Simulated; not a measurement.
Single-point calculation, with input and output: Al2O3

Al2O3 (P-6m2, 5 atoms in the cell), computed with DFT r2SCAN, scalar-relativistic, plane waves, PAW, no spin polarisation.

The structure derives from a Materials Project entry. Figures and captions count atoms from 1; the log counts them from 0 in places.

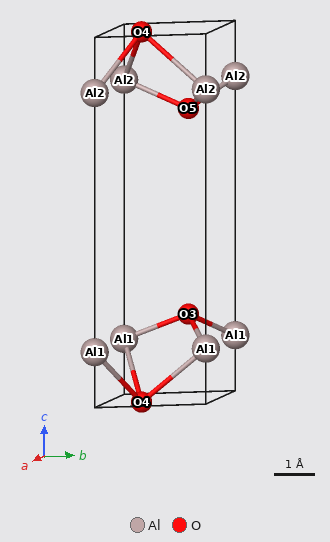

**Figure 1.** The structure (ball-and-stick view of the cell of the calculation, seen slightly off an axis; atoms are numbered from 1 in the order of the input). An atom can appear more than once, as a periodic image.

### The input
```yaml
crystal:
  lattice:
    - [2.8843249483, 0.0, 0.0]
    - [-1.4421624742, 2.497898678, 0.0]
    - [0.0, 0.0, 9.33675446]
  atoms:
    - { symbol: Al, position: [0.0, 0.0, 0.14999233] }
    - { symbol: Al, position: [0.0, 0.0, 0.85000767] }
    - { symbol: O, position: [0.33333333, 0.66666667, 0.22231692] }
    - { symbol: O, position: [0.66666667, 0.33333333, 0.0] }
    - { symbol: O, position: [0.33333333, 0.66666667, 0.77768308] }
basis:
  ecutwfc: 500
kpoints:
  mp_grid: { grid: [6, 6, 2] }
hamiltonian:
  xc: r2scan
scf:
  occupations: { method: gaussian, width: 0.1 }
output:
  forces: true
  stress: true
  eigenvalues: true
```

Hardware: 2 threads of Intel Xeon @ 2.50GHz (Skylake/Cascade Lake), 64 GiB of memory available, shared host.

Launched with:
```bash
dft run input.yaml --threads 2 --pin off --max-ram 5120MiB --backend cpu --events-out ev --progress --plain --runs-dir out
```

### Log
```
Engine: dft, x86_64-unknown-linux-gnu
Pseudopotentials: kind: paw
Pseudopotential: Al, paw, valence charge 3, recommended cutoff 500 eV (meta_gga), Al.paw
Pseudopotential: O, paw, valence charge 6, recommended cutoff 500 eV (meta_gga), O.paw
Functional definition: r2SCAN
  parameter k0 = 0.174
  parameter k1 = 0.065
  parameter a1 = 4.9479
  exchange = r2scan_x(k0 = k0, k1 = k1, a1 = a1)
  correlation = r2scan_c
Crystal: 5 atoms, lattice volume = 67.269 Å³
Basis set: ecut = 500 eV, 1679 PW (Γ), exchange–correlation on 96×96×288 points (64 copies of the dense FFT grid, shifted against one another)
Bands: 17, of which v1, the nominal top of the filled ones, is band 12 counted from 1 (11 counted from 0)
Symmetry: 12 space group operations
Space group: P-6m2 (ITA 187), of the structure as read, at distance tolerance 4.1e-5 Å
k-points: 14 of 72 (time reversal used)
Non-local potential: Al, projectors of the file, l = 0: 2, l = 1: 2, l = 2: 1
Non-local potential: O, projectors of the file, l = 0: 2, l = 1: 2, l = 2: 1
PAW form: soft (Blöchl's): semilocal exchange-correlation on the pseudo side does not see the compensation charge
PAW frozen core: Al, regenerated for the run's functional (the file was generated under x = pbe(κ = 0.804, μ = 0.2195149727645171), c = pbe(β = 0.06672455060314922))
PAW frozen core: O, regenerated for the run's functional (the file was generated under x = pbe(κ = 0.804, μ = 0.2195149727645171), c = pbe(β = 0.06672455060314922))
PAW one-centre angular grid: Al, 302 points (default); XC on 160 Gauss nodes
PAW one-centre angular grid: O, 302 points (default); XC on 160 Gauss nodes
Initial density: superposition of atomic densities (neutral atoms: chi_scale 0, normalization atom), corrected by the library's trained network
Initial wavefunctions: pseudopotential atomic-orbital guess
Functional: x = r2scan, c = r2scan; τ floored in thin density (d = 2e-4 eV/Å³)
SCF iter   1: F=—  HF=-2793.782713 eV  |F-HF|=—  |Δ(HF+E_count)|=         —  Δρ=7.47e-3  dr2=5.46e-2  dr2_τ=2.93e-1  ethr=1.77e-3  ⟨swp⟩=7.9  Hψ=1655  notcnv=0
preconditioner: auto → none  [insulator: Δε(μ)=5.666 eV  Ē_g=17.327 eV  σ=0.100 eV  W_gap=1.00  n_scr=6 (ndim 8)  ℏωp=22.2 eV  f_vac=0.285  D(μ)=0.00/eV (n_scr^D=0)  ε∞_Penn≈2.6]
SCF iter   2: F=—  HF=-2794.004723 eV  |F-HF|=—  |Δ(HF+E_count)|=   2.22e-1  Δρ=5.50e-3  dr2=1.08e-2  dr2_τ=1.76e-3  ethr=2.28e-4  ⟨swp⟩=2.6  Hψ=587  notcnv=0  defer=14
SCF iter   3: F=—  HF=-2794.005511 eV  |F-HF|=—  |Δ(HF+E_count)|=   7.88e-4  Δρ=2.72e-3  dr2=3.32e-3  dr2_τ=4.75e-4  ethr=4.52e-5  ⟨swp⟩=3.1  Hψ=532  notcnv=0
automatic band count: iteration 3 solves 16 bands in place of 17: the levels show a gap, and the empty bands left out lie too high to hold charge; the band table lists the bands solved (type scf.n_extra_bands for more)
SCF iter   4: F=—  HF=-2794.006065 eV  |F-HF|=—  |Δ(HF+E_count)|=   5.54e-4  Δρ=8.08e-4  dr2=3.45e-4  dr2_τ=6.90e-5  ethr=1.38e-5  ⟨swp⟩=3.0  Hψ=454  notcnv=0
SCF iter   5: F=—  HF=-2794.006086 eV  |F-HF|=—  |Δ(HF+E_count)|=   2.14e-5  Δρ=1.67e-4  dr2=7.49e-6  dr2_τ=1.15e-6  ethr=1.44e-6  ⟨swp⟩=2.2  Hψ=377  notcnv=0
SCF iter   6: F=—  HF=-2794.006094 eV  |F-HF|=—  |Δ(HF+E_count)|=   7.53e-6  Δρ=6.68e-5  dr2=2.71e-6  dr2_τ=2.38e-7  ethr=3.12e-8  ⟨swp⟩=2.9  Hψ=482  notcnv=0
SCF iter   7: F=—  HF=-2794.006094 eV  |F-HF|=—  |Δ(HF+E_count)|=   2.89e-7  Δρ=2.06e-5  dr2=2.33e-7  dr2_τ=1.05e-8  ethr=1.13e-8  ⟨swp⟩=2.5  Hψ=380  notcnv=0
SCF iter   8: F=-2794.006094 eV  HF=-2794.006094 eV  |F-HF|=1.61e-8  |Δ(HF+E_count)|=   5.13e-8  Δρ=6.00e-6  dr2=2.54e-8  dr2_τ=1.44e-9  ethr=4.17e-10  ⟨swp⟩=8.6  Hψ=1238  notcnv=0
SCF 1 converged in 8 iterations: F = -2794.006094 eV  dr2 = 2.54e-8
  greatest PAW one-centre occupation: 0.868 electrons in one spin orbital (limit 2), on the O atom at site 4 (counted from 0), in its partial waves of l = 0
```

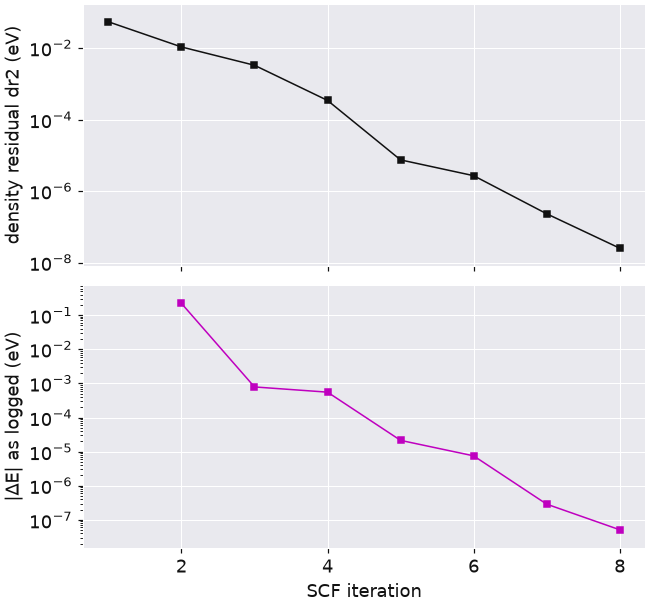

**Figure 2.** Convergence of the self-consistent field: density residual dr2 and size of the energy change against the SCF iteration. The residual falls at every step.

```
SCF converged after 8 iterations
Free energy (F): -2794.006094 eV
Harris-Foulkes:  -2794.006094 eV  (|F-HF|=1.61e-8)
Internal energy: -2794.006094 eV  (E = F + TS)
E sigma→0 (E₀):  -2794.006094 eV
Fermi energy:    4.300521 eV
--- Per-component energies (eV) ---
  E_band       = -117.672819
  E_kinetic    = 589.759527
  E_local      = -2597.531398  (includes V_loc(G=0)·N_el)
  E_nonlocal   = 159.159819
  E_hartree    = 1106.679525
  E_xc         = -298.582593
  E_vxc        = -387.350917  (∫ρ·V_xc dr)
  E_paw        = -1427.433880  (= ΣΔE_a)
  E_vpaw       = -119.276486  (= ΣTr[D̂ρ^β])
  E_aug_tail   = 0.003021  (compensation charges beyond the density's cutoff)
  E_vtau       = 24.202499  (kinetic-family band-sum trace: ∫τ·v_τ [+ j·A + Jᵃ·Aᵃ] dr)
  E_ewald      = -325.844076
  E_core_change = -0.216039  (= ΣΔE_core)
  E_smearing   = -0.000000  (= −TS)
  E_closure    = -0.000000  (closes the sum)
  Σ components = -2794.006094   (vs F -2794.006094, Δ=0.00e0)
--- Forces (eV/Å), atoms counted from 1 ---
  atom   1  Al     0.00000000    -0.00000000     0.12707080
  atom   2  Al    -0.00000000    -0.00000000    -0.12707080
  atom   3  O      0.00000000     0.00000000    -0.39462746
  atom   4  O     -0.00000000    -0.00000000     0.00000000
  atom   5  O      0.00000000     0.00000000     0.39462746
  max |Σ_I F_I| component: 3.70e-16 eV/Å
--- Stress (GPa, compression-positive) ---
       -5.233259       0.000000       0.000000
        0.000000      -5.233259       0.000000
        0.000000       0.000000      -3.090308
  P = ⅓ Tr σ = -4.5189 GPa (-45.189 kbar)
--- Band table (eV; the first three rows and the last of 14) ---
  k-point 0: bands = ["-18.1520", "-17.1265", "-16.0030", "-3.5358", "-0.6335", "-0.0261", "-0.0261", "0.2168", "0.2168", "0.9479", "0.9479", "1.2634", "7.1130", "9.7689", "10.2196", "11.5897"]
  k-point 1: bands = ["-18.1519", "-17.1268", "-16.0028", "-3.5407", "-0.6039", "-0.0261", "-0.0261", "0.2168", "0.2168", "0.9479", "0.9479", "1.2233", "7.2500", "9.3195", "10.3811", "11.9267"]
  k-point 2: bands = ["-17.8282", "-16.8922", "-15.8953", "-3.3788", "-1.5623", "-0.8329", "-0.7492", "-0.3309", "0.0233", "0.4614", "0.8446", "1.4848", "8.4586", "10.4511", "11.0872", "12.4540"]
  k-point 13: bands = ["-16.0031", "-15.9849", "-15.9573", "-3.9623", "-3.5946", "-2.6453", "-2.4821", "-2.3267", "-1.3450", "0.1547", "0.3557", "1.4412", "12.1284", "12.1497", "13.2325", "14.9390"]
```

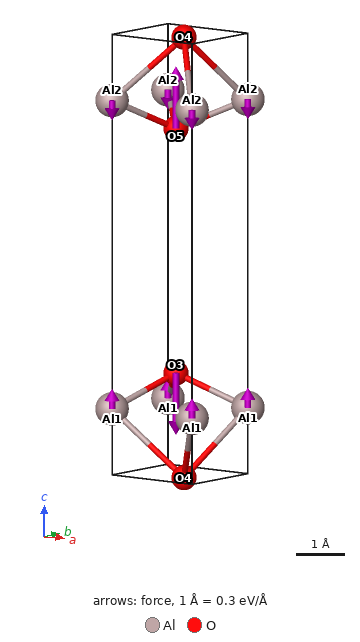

**Figure 3.** Forces on the atoms as pink arrows (ball-and-stick view of the cell of the calculation, seen at an oblique angle; atoms are numbered from 1 in the order of the input). The largest act on O3, O5 (0.39 eV/Å); Al1, Al2 (0.13 eV/Å). The geometry is not a stationary point of this energy.

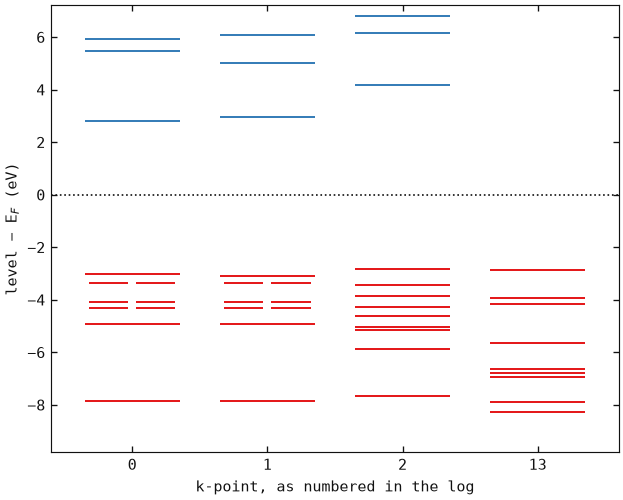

**Figure 4.** Kohn–Sham levels near the Fermi level (dotted) at the few k-points that the log prints; levels within 0.02 eV of each other stand side by side. Among these points the highest filled and lowest empty levels are 5.63 eV apart, which is the gap on the mesh.

### Results in brief

```json
{"quantity": "outcome", "value": "converged"}
{"quantity": "space group (tolerance 0.01 Å)", "value": "P-6m2 (187)"}
{"quantity": "electrons treated", "value": "24"}
{"quantity": "free energy", "value": "−2794.0061 eV"}
{"quantity": "Fermi energy", "value": "4.301 eV"}
{"quantity": "gap on the k-point mesh", "value": "5.63 eV"}
{"quantity": "pressure", "value": "−4.52 GPa"}
{"quantity": "largest force (length of the vector)", "value": "0.395 eV/Å"}
{"quantity": "wall time", "value": "3 s (CPU time 5.6 s)"}
{"quantity": "peak memory", "value": "0.51 GiB"}
```
